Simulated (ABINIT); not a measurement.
# A GW chain in ABINIT: MgTe (F-43m), part 2 of 3

How does a plane-wave GW calculation on MgTe (F-43m) run from the first input to the gap?

ABINIT 10.8.3; LDA and many-body steps on it, plane waves. Known limits of the many-body steps: not at the basis limit; no spin-orbit coupling.

So far. Step 2 (Ground state): The gap is direct, at Γ.

## (3) Bands along the symmetry lines

Level of this step: DFT, LDA, plane waves, norm-conserving pseudopotentials (ABINIT).

Levels along a band path, at the cheap level, show where the edges lie and whether the meshes to come will hold them.

File run.abi:

```
acell 3*1.0 Angstrom
rprim 
  0.000000000000 3.231998823900 3.231998823900
  3.231998823900 0.000000000000 3.231998823900
  3.231998823900 3.231998823900 0.000000000000
ntypat 2
znucl 12 52
natom 2
typat 1 2
xred 
  0.000000000000 0.000000000000 0.000000000000
  0.750000000000 0.750000000000 0.750000000000
pp_dirpath "pseudos"
pseudos "Mg.upf, Te.upf"
ecut 39
iscf -2
irdden 1
kptopt 0
nkpt 50
kpt 
  0.00000000 0.00000000 0.00000000
  -0.06250000 -0.06250000 0.00000000
  -0.12500000 -0.12500000 0.00000000
  -0.18750000 -0.18750000 0.00000000
  -0.25000000 -0.25000000 0.00000000
  -0.31250000 -0.31250000 0.00000000
  -0.37500000 -0.37500000 0.00000000
  -0.43750000 -0.43750000 0.00000000
  -0.50000000 -0.50000000 0.00000000
  -0.48437500 -0.48437500 0.03125000
  -0.46875000 -0.46875000 0.06250000
  -0.45312500 -0.45312500 0.09375000
  -0.43750000 -0.43750000 0.12500000
  -0.42187500 -0.42187500 0.15625000
  -0.40625000 -0.40625000 0.18750000
  -0.39062500 -0.39062500 0.21875000
  -0.37500000 -0.37500000 0.25000000
  -0.37500000 0.00000000 0.37500000
  -0.32812500 0.00000000 0.32812500
  -0.28125000 0.00000000 0.28125000
  -0.23437500 0.00000000 0.23437500
  -0.18750000 0.00000000 0.18750000
  -0.14062500 0.00000000 0.14062500
  -0.09375000 0.00000000 0.09375000
  -0.04687500 0.00000000 0.04687500
  0.00000000 0.00000000 0.00000000
  0.00000000 0.00000000 0.06250000
  0.00000000 0.00000000 0.12500000
  0.00000000 0.00000000 0.18750000
  0.00000000 0.00000000 0.25000000
  0.00000000 0.00000000 0.31250000
  0.00000000 0.00000000 0.37500000
  0.00000000 0.00000000 0.43750000
  -0.00000000 -0.00000000 0.50000000
  -0.06250000 -0.03125000 0.46875000
  -0.12500000 -0.06250000 0.43750000
  -0.18750000 -0.09375000 0.40625000
  -0.25000000 -0.12500000 0.37500000
  -0.31250000 -0.15625000 0.34375000
  -0.37500000 -0.18750000 0.31250000
  -0.43750000 -0.21875000 0.28125000
  -0.50000000 -0.25000000 0.25000000
  -0.50000000 -0.28125000 0.21875000
  -0.50000000 -0.31250000 0.18750000
  -0.50000000 -0.34375000 0.15625000
  -0.50000000 -0.37500000 0.12500000
  -0.50000000 -0.40625000 0.09375000
  -0.50000000 -0.43750000 0.06250000
  -0.50000000 -0.46875000 0.03125000
  -0.50000000 -0.50000000 0.00000000
istwfk *1
nband 24
nbdbuf 2
tolwfr 1e-08
nstep 40
prtwf 0
prtvol 0
indata_prefix "in"
outdata_prefix "out"
tmpdata_prefix "tmp"
```

Command:

```bash
$ OMP_NUM_THREADS=1 mpirun -n 4 abinit run.abi > log
```

Numbers of over 12 decimals in the logs are rounded to 6 here.

Log:

```text
.Version 10.8.3 of ABINIT. v10.8.2 released Aug 2026.

 Symmetries : space group F-4 3 m (#216); Bravais cF (face-center cubic)
[... echo of the input left out ...]
== DATASET  1 ==================================================================
-   mpi_nproc: 4, omp_nthreads: 1 (-1 if OMP is not activated)

--- !DatasetInfo
iteration_state: {dtset: 1, }
dimensions: {natom: 2, nkpt: 50, mband: 24, nsppol: 1, nspinor: 1, nspden: 1, mpw: 5346, }
cutoff_energies: {ecut:  39.0, pawecutdg:  -1.0, }
electrons: {nelect:   3.40000000E+01, charge:   0.00000000E+00, occopt:   1.00000000E+00, tsmear:   1.00000000E-02, }

 Real(R)+Recip(G) space primitive vectors, cartesian coordinates (Bohr,Bohr^-1):
 R(1)=  0.0000000  6.1075926  6.1075926  G(1)= -0.0818653  0.0818653  0.0818653
 R(2)=  6.1075926  0.0000000  6.1075926  G(2)=  0.0818653 -0.0818653  0.0818653
 R(3)=  6.1075926  6.1075926  0.0000000  G(3)=  0.0818653  0.0818653 -0.0818653
 Unit cell volume ucvol=  4.5565924E+02 bohr^3
 Angles (23,13,12)=  6.00000000E+01  6.00000000E+01  6.00000000E+01 degrees

 getcut: wavevector=  0.0000  0.0000  0.0000  ngfft=  50  50  50
         ecut(hartree)=     39.000   => boxcut(ratio)=   2.05997

--- Pseudopotential description ------------------------------------------------
- Mg Generated using ONCVPSP code by D. R. Hamann
- 12.00000  10.00000  180309                  znucl, zion, pspdat
12 -1012 1 -1 1510                            pspcod,pspxc,lmax,lloc,mmax
     nproj     2     2     0
  pspatm : epsatm=    9.23542517
         --- l  ekb(1:nproj) -->
             0    2.239033   -0.828749
             1   -6.545315   -2.523783
 pspatm: atomic psp has been read  and splines computed

- Te Generated using ONCVPSP code by D. R. Hamann
- 52.00000  24.00000  180309                  znucl, zion, pspdat
12 -1012 2 -1 1278                            pspcod,pspxc,lmax,lloc,mmax
     nproj     2     2     2
  pspatm : epsatm=   29.40961451
         --- l  ekb(1:nproj) -->
             0    9.069423   -0.372756
[...]
pspatm: atomic psp has been read  and splines computed

--------------------------------------------------------------------------------

================================================================================
 prteigrs : about to open file out_EIG
 Non-SCF case, kpt    1 (  0.00000  0.00000  0.00000), residuals and eigenvalues=
  8.57E-09  1.25E-09  3.46E-09  6.77E-09  2.27E-09  2.89E-09  4.00E-09  7.42E-09
  1.58E-09  2.49E-09  8.83E-09  3.16E-09  6.99E-09  4.57E-09  2.35E-09  4.43E-09
  7.50E-09  3.40E-09  1.42E-09  2.07E-09  2.25E-09  1.08E-09  2.80E-09  2.62E-09
 -5.6904E+00 -3.8599E+00 -3.8599E+00 -3.8599E+00 -2.6438E+00 -1.4465E+00
 -1.4465E+00 -1.4465E+00 -1.1947E+00 -1.1947E+00 -1.1947E+00 -1.1944E+00
 -1.1944E+00 -2.8613E-01  9.1599E-02  9.1599E-02  9.1599E-02  1.7168E-01
[...]
Non-SCF case, kpt    2 ( -0.06250 -0.06250  0.00000), residuals and eigenvalues=
[...]
Non-SCF case, kpt    3 ( -0.12500 -0.12500  0.00000), residuals and eigenvalues=
[...]
Non-SCF case, kpt   49 ( -0.50000 -0.46875  0.03125), residuals and eigenvalues=
[...]
Non-SCF case, kpt   50 ( -0.50000 -0.50000  0.00000), residuals and eigenvalues=
[...]
-1.1947E+00 -2.5773E-01 -2.1259E-02  4.8053E-02  4.8053E-02  1.9168E-01
  2.1784E-01  4.4032E-01  4.4032E-01  4.4513E-01  5.1288E-01  5.1288E-01

--- !ResultsGS
iteration_state: {dtset: 1, }
comment   : Summary of ground state results
lattice_vectors:
- [  0.0000000,   6.1075926,   6.1075926, ]
- [  6.1075926,   0.0000000,   6.1075926, ]
- [  6.1075926,   6.1075926,   0.0000000, ]
lattice_lengths: [   8.63744,    8.63744,    8.63744, ]
lattice_angles: [ 60.000,  60.000,  60.000, ] # degrees, (23, 13, 12)
lattice_volume:   4.5565924E+02
convergence: {deltae:  0.000E+00, res2:  0.000E+00, residm:  9.991E-09, diffor:  0.000E+00, }
etotal    :  -3.40295117E+02
entropy   :   0.00000000E+00
fermie    :   9.15993920E-02
cartesian_stress_tensor: null
pressure_GPa: null
xred      :
- [  0.0000E+00,   0.0000E+00,   0.0000E+00, Mg]
- [  7.5000E-01,   7.5000E-01,   7.5000E-01, Te]
cartesian_forces: null
force_length_stats: {min: null, max: null, mean: null, }

 Integrated electronic density in atomic spheres:
 ------------------------------------------------
 Atom  Sphere_radius  Integrated_density
[...]
================================================================================

 ----iterations are completed or convergence reached----

 Mean square residual over all n,k,spin=   40.971E-10; max=  99.912E-10
 reduced coordinates (array xred) for    2 atoms
       0.000000000000      0.000000000000      0.000000000000
       0.750000000000      0.750000000000      0.750000000000

 cartesian coordinates (angstrom) at end:
    1      0.000000     0.000000     0.000000
    2      4.847998     4.847998     4.847998
 length scales=  1.889726125908  1.889726125908  1.889726125908 bohr
              =  1.000000000000  1.000000000000  1.000000000000 angstroms
 prteigrs : about to open file out_EIG
 Eigenvalues (hartree) for nkpt=  50  k points:
 kpt#   1, nband= 24, wtk=  1.00000, kpt=  0.0000  0.0000  0.0000 (reduced coord)
[...]
kpt#   2, nband= 24, wtk=  1.00000, kpt= -0.0625 -0.0625  0.0000 (reduced coord)
[...]
kpt#   3, nband= 24, wtk=  1.00000, kpt= -0.1250 -0.1250  0.0000 (reduced coord)
[...]
kpt#  49, nband= 24, wtk=  1.00000, kpt= -0.5000 -0.4687  0.0313 (reduced coord)
[...]
kpt#  50, nband= 24, wtk=  1.00000, kpt= -0.5000 -0.5000  0.0000 (reduced coord)
[...]
-1.19503   -1.19503   -1.19498   -1.19468   -1.19466   -0.25773   -0.02126    0.04805
   0.04805    0.19168    0.21784    0.44032    0.44032    0.44513    0.51288    0.51288

== END DATASET(S) ==============================================================
================================================================================

 -outvars: echo values of variables after computation  --------
            nband          24
             nkpt          50
          spgroup         216
 [... the other variables as echoed above ...]

 Calculation completed.
```

The job ended after 24 s (4 MPI ranks of Arm Neoverse V1, shared host; peak memory 0.37 GiB; 96 s of CPU time).

Numbers from this step:

```yaml
gap: 2.179 eV
k_of_the_valence_top: 0, 0, 0
k_of_the_conduction_bottom: 0, 0, 0
least_direct_gap: 2.179 eV
```

The gap is 2.179 eV, as in the run before at this level.

Electronic bands along the path, in eV, zero at the top of the highest filled band:

| point | band 14 | band 15 | band 16 | band 17 | band 18 | band 19 | band 20 | band 21 |
| --- | --- | --- | --- | --- | --- | --- | --- | --- |
| Γ | -10.28 | 0.00 | 0.00 | 0.00 | 2.18 | 5.41 | 5.41 | 5.41 |
| X | -9.51 | -3.07 | -1.19 | -1.19 | 2.72 | 3.44 | 9.49 | 9.49 |
| U | -9.52 | -2.82 | -1.96 | -0.96 | 3.34 | 5.12 | 7.79 | 7.87 |
| jump to K | -9.52 | -2.82 | -1.96 | -0.96 | 3.34 | 5.12 | 7.79 | 7.87 |
| Γ | -10.28 | 0.00 | 0.00 | 0.00 | 2.18 | 5.41 | 5.41 | 5.41 |
| L | -9.70 | -3.25 | -0.42 | -0.42 | 3.06 | 5.47 | 5.47 | 7.17 |
| W | -9.50 | -2.71 | -1.89 | -1.46 | 4.48 | 5.54 | 6.08 | 6.32 |
| X | -9.51 | -3.07 | -1.19 | -1.19 | 2.72 | 3.44 | 9.49 | 9.49 |

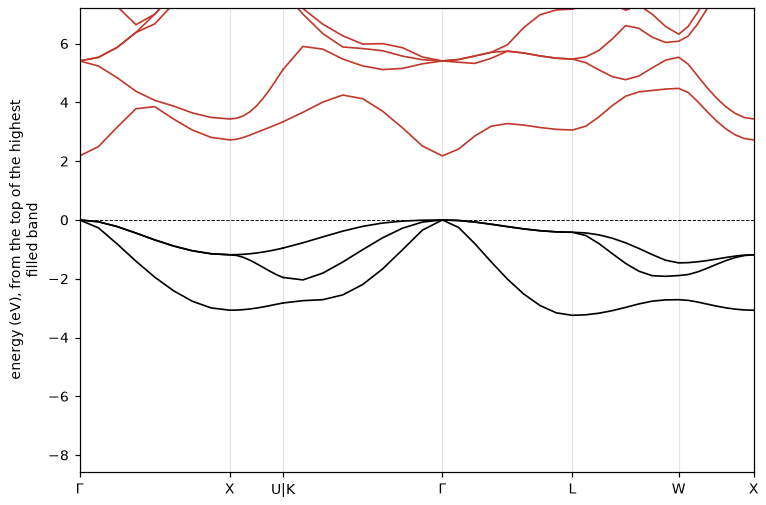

Electronic bands along the path; lines of filled and empty bands in two colours.

## (4) Empty states on the mesh, 4×4×4 mesh, 48 bands

The sums over transitions need many empty states on a uniform mesh; this step solves for them.

File run.abi:

```
acell 3*1.0 Angstrom
rprim 
  0.000000000000 3.231998823900 3.231998823900
  3.231998823900 0.000000000000 3.231998823900
  3.231998823900 3.231998823900 0.000000000000
ntypat 2
znucl 12 52
natom 2
typat 1 2
xred 
  0.000000000000 0.000000000000 0.000000000000
  0.750000000000 0.750000000000 0.750000000000
pp_dirpath "pseudos"
pseudos "Mg.upf, Te.upf"
ecut 39
ngkpt 4 4 4
nshiftk 1
shiftk 0 0 0
kptopt 1
chksymbreak 0
iscf -2
irdden 1
istwfk *1
nband 48
nbdbuf 4
tolwfr 1e-09
nstep 60
prtvol 0
indata_prefix "in"
outdata_prefix "out"
tmpdata_prefix "tmp"
```

Log:

```text
.Version 10.8.3 of ABINIT. v10.8.2 released Aug 2026.

 Symmetries : space group F-4 3 m (#216); Bravais cF (face-center cubic)
[... echo of the input left out ...]
== DATASET  1 ==================================================================
-   mpi_nproc: 4, omp_nthreads: 1 (-1 if OMP is not activated)

--- !DatasetInfo
iteration_state: {dtset: 1, }
dimensions: {natom: 2, nkpt: 8, mband: 48, nsppol: 1, nspinor: 1, nspden: 1, mpw: 5346, }
cutoff_energies: {ecut:  39.0, pawecutdg:  -1.0, }
electrons: {nelect:   3.40000000E+01, charge:   0.00000000E+00, occopt:   1.00000000E+00, tsmear:   1.00000000E-02, }

 Real(R)+Recip(G) space primitive vectors, cartesian coordinates (Bohr,Bohr^-1):
 R(1)=  0.0000000  6.1075926  6.1075926  G(1)= -0.0818653  0.0818653  0.0818653
 R(2)=  6.1075926  0.0000000  6.1075926  G(2)=  0.0818653 -0.0818653  0.0818653
 R(3)=  6.1075926  6.1075926  0.0000000  G(3)=  0.0818653  0.0818653 -0.0818653
 Unit cell volume ucvol=  4.5565924E+02 bohr^3
 Angles (23,13,12)=  6.00000000E+01  6.00000000E+01  6.00000000E+01 degrees

 getcut: wavevector=  0.0000  0.0000  0.0000  ngfft=  50  50  50
         ecut(hartree)=     39.000   => boxcut(ratio)=   2.05997

--- Pseudopotential description ------------------------------------------------
- Mg Generated using ONCVPSP code by D. R. Hamann
- 12.00000  10.00000  180309                  znucl, zion, pspdat
12 -1012 1 -1 1510                            pspcod,pspxc,lmax,lloc,mmax
     nproj     2     2     0
  pspatm : epsatm=    9.23542517
         --- l  ekb(1:nproj) -->
             0    2.239033   -0.828749
             1   -6.545315   -2.523783
 pspatm: atomic psp has been read  and splines computed

- Te Generated using ONCVPSP code by D. R. Hamann
- 52.00000  24.00000  180309                  znucl, zion, pspdat
12 -1012 2 -1 1278                            pspcod,pspxc,lmax,lloc,mmax
     nproj     2     2     2
  pspatm : epsatm=   29.40961451
         --- l  ekb(1:nproj) -->
             0    9.069423   -0.372756
[...]
pspatm: atomic psp has been read  and splines computed

--------------------------------------------------------------------------------

================================================================================
 prteigrs : about to open file out_EIG
 Non-SCF case, kpt    1 (  0.00000  0.00000  0.00000), residuals and eigenvalues=
  9.64E-10  5.57E-10  4.14E-10  6.04E-10  6.27E-10  8.10E-11  1.12E-10  9.12E-11
  1.33E-10  1.73E-10  1.65E-10  1.15E-10  7.97E-10  3.50E-10  2.13E-10  3.85E-10
  7.91E-10  7.15E-10  1.26E-10  1.91E-10  5.55E-10  1.15E-10  1.83E-10  5.06E-10
[...]
-5.6904E+00 -3.8599E+00 -3.8599E+00 -3.8599E+00 -2.6438E+00 -1.4465E+00
 -1.4465E+00 -1.4465E+00 -1.1947E+00 -1.1947E+00 -1.1947E+00 -1.1944E+00
 -1.1944E+00 -2.8613E-01  9.1599E-02  9.1599E-02  9.1599E-02  1.7168E-01
[...]
8.9320E-01  8.9948E-01  8.9948E-01  1.1340E+00  1.1689E+00  1.1689E+00
  1.1689E+00  1.2053E+00  1.2383E+00  1.2383E+00  1.2383E+00  1.2689E+00
 prteigrs : prtvol=0 or 1, do not print more k-points.

--- !ResultsGS
iteration_state: {dtset: 1, }
comment   : Summary of ground state results
lattice_vectors:
- [  0.0000000,   6.1075926,   6.1075926, ]
- [  6.1075926,   0.0000000,   6.1075926, ]
- [  6.1075926,   6.1075926,   0.0000000, ]
lattice_lengths: [   8.63744,    8.63744,    8.63744, ]
lattice_angles: [ 60.000,  60.000,  60.000, ] # degrees, (23, 13, 12)
lattice_volume:   4.5565924E+02
convergence: {deltae:  0.000E+00, res2:  0.000E+00, residm:  9.939E-10, diffor:  0.000E+00, }
etotal    :  -3.40295117E+02
entropy   :   0.00000000E+00
fermie    :   9.15993920E-02
cartesian_stress_tensor: null
pressure_GPa: null
xred      :
- [  0.0000E+00,   0.0000E+00,   0.0000E+00, Mg]
- [  7.5000E-01,   7.5000E-01,   7.5000E-01, Te]
cartesian_forces: null
force_length_stats: {min: null, max: null, mean: null, }

 Integrated electronic density in atomic spheres:
 ------------------------------------------------
 Atom  Sphere_radius  Integrated_density
[...]
================================================================================

 ----iterations are completed or convergence reached----

 Mean square residual over all n,k,spin=   40.448E-11; max=  99.394E-11
 reduced coordinates (array xred) for    2 atoms
       0.000000000000      0.000000000000      0.000000000000
       0.750000000000      0.750000000000      0.750000000000

 cartesian coordinates (angstrom) at end:
    1      0.000000     0.000000     0.000000
    2      4.847998     4.847998     4.847998
 length scales=  1.889726125908  1.889726125908  1.889726125908 bohr
              =  1.000000000000  1.000000000000  1.000000000000 angstroms
 prteigrs : about to open file out_EIG
 Eigenvalues (hartree) for nkpt=   8  k points:
 kpt#   1, nband= 48, wtk=  0.01563, kpt=  0.0000  0.0000  0.0000 (reduced coord)
[...]
0.87337    0.87337    0.89320    0.89320    0.89320    0.89948    0.89948    1.13395
   1.16888    1.16888    1.16888    1.20529    1.23832    1.23832    1.23832    1.26893
 prteigrs : prtvol=0 or 1, do not print more k-points.

== END DATASET(S) ==============================================================
================================================================================

 -outvars: echo values of variables after computation  --------
            nband          48
             nkpt           8
          spgroup         216
 [... the other variables as echoed above ...]

 Calculation completed.
```

Wall time 12 s (4 MPI ranks); peak memory 0.31 GiB; 49 s of CPU time.

This step gave:

| Item | Value |
| --- | --- |
| gap | 2.179 eV |
| k of the valence top | 0, 0, 0 |
| k of the conduction bottom | 0, 0, 0 |
| least direct gap | 2.179 eV |
| k points computed | 8 |
| lowest point of the top converged band, above the valence top | 26.82 eV |

On this mesh the gap is 2.179 eV.

## (5) Screening, 4×4×4 mesh, 44 bands, screening to 87.1 eV

The RPA dielectric matrix is built and inverted for each q.

This step: RPA screening on LDA, plane waves, norm-conserving pseudopotentials.

Changes to run.abi since step 4:

```diff
@@ -20,10 +20,11 @@
 chksymbreak 0
-iscf -2
-irdden 1
 istwfk *1
-nband 48
-nbdbuf 4
-tolwfr 1e-09
-nstep 60
-prtvol 0
+occopt 1
+irdwfk 1
+optdriver 3
+nband 44
+ecuteps 3.2
+inclvkb 2
+awtr 1
+symchi 1
 indata_prefix "in"
```

Log:

```text
.Version 10.8.3 of ABINIT. v10.8.2 released Aug 2026.

 Symmetries : space group F-4 3 m (#216); Bravais cF (face-center cubic)
[... echo of the input left out ...]
== DATASET  1 ==================================================================
-   mpi_nproc: 4, omp_nthreads: 1 (-1 if OMP is not activated)

--- !DatasetInfo
iteration_state: {dtset: 1, }
dimensions: {natom: 2, nkpt: 8, mband: 44, nsppol: 1, nspinor: 1, nspden: 1, mpw: 5346, }
cutoff_energies: {ecut:  39.0, pawecutdg:  -1.0, }
electrons: {nelect:   3.40000000E+01, charge:   0.00000000E+00, occopt:   1.00000000E+00, tsmear:   1.00000000E-02, }

 SCREENING: Calculation of the susceptibility and dielectric matrices

 Based on a program developped by R.W. Godby, V. Olevano, G. Onida, and L. Reining.
 Incorporated in ABINIT by V. Olevano, G.-M. Rignanese, and M. Torrent.
.Using double precision arithmetic ; gwpc =  8

[... cell and pseudopotentials left out ...]
--------------------------------------------------------------------------------

 ==== K-mesh for the wavefunctions ====
 Number of points in the irreducible wedge :     8
[... list of points left out ...]
 Together with 24 symmetry operations and time-reversal symmetry
 yields    64 points in the full Brillouin Zone.

 ==== Q-mesh for the screening function ====
 Number of points in the irreducible wedge :     8
[... list of points left out ...]
 Together with 24 symmetry operations and time-reversal symmetry
 yields    64 points in the full Brillouin Zone.

 setmesh: FFT mesh size selected  =    32x   32x   32
          total number of points  =        32768

 vcoul_init : cutoff-mode = AUXILIARY_FUNCTION
 q-points for optical limit:   1
     1)      0.000010    0.000020    0.000030

- screening: taking advantage of time-reversal symmetry
- Maximum band index for partially occupied states nbvw = 17
- Remaining bands to be divided among processors   nbcw = 27
- Number of bands treated by each node ~6

 Number of electrons calculated from density =   34.0000; Expected =   34.0000
 average of density, n =  0.074617
 r_s =    1.4735
 omega_plasma =   26.3497 [eV]

 calculating chi0 at frequencies [eV] :
  1    0.000000E+00    0.000000E+00
  2    0.000000E+00    2.634966E+01

--------------------------------------------------------------------------------
  q-point number  1        q = ( 0.000000, 0.000000, 0.000000) [r.l.u.]
--------------------------------------------------------------------------------
[... chi0 elements left out ...]
 For q-point:  0.000010 0.000020 0.000030
  dielectric constant =   6.5642
  dielectric constant without local fields =   7.7191

  Average fulfillment of the sum rule on Im[epsilon] for q-point    1 :     22.95  [%]
[... wings left out ...]
  q-point number  2        q = ( 0.250000, 0.000000, 0.000000) [r.l.u.]
--------------------------------------------------------------------------------
[... chi0 elements left out ...]
  Average fulfillment of the sum rule on Im[epsilon] for q-point    2 :     31.30  [%]

 [... 6 further q-points ...]
```

It took 12 s on 4 MPI ranks; peak memory 0.82 GiB.

Numbers from this step:

* ε∞ with local fields, on this mesh, along the program's q direction: 6.564
* the same without local fields: 7.719
* plasma frequency: 26.35 eV
* plane waves in the screening matrix: 137

Local fields lower ε∞ by 15 %.

[end of part 2 of 3]

[Paths, hosts, dates, memory and timing lines, banners, echoed tables and standing remarks are left out of the program output.]

[Logs are printed without paths, hosts, clocks, repeated set-up lines and the standing remarks that a program may print on its own settings, such as how far it seeks lower states.]

[Runs of the session that timed out or met a known fault of the program may be left out.]

[Hosts, paths, dates, database ids (printed as entryN), source tags and the programs' standing remarks are cut or masked in the printed files.]

[G0W0 gaps are taken among the corrected bands and points alone; a level outside them can change the order at an edge.]

[Where the unnamed code stands beside ABINIT at settings called matched, ABINIT's density can come from a denser mesh and the files from another edition; pairs whose starting gaps differed by over 0.03 eV were left out, so agreement reads better than it is.]
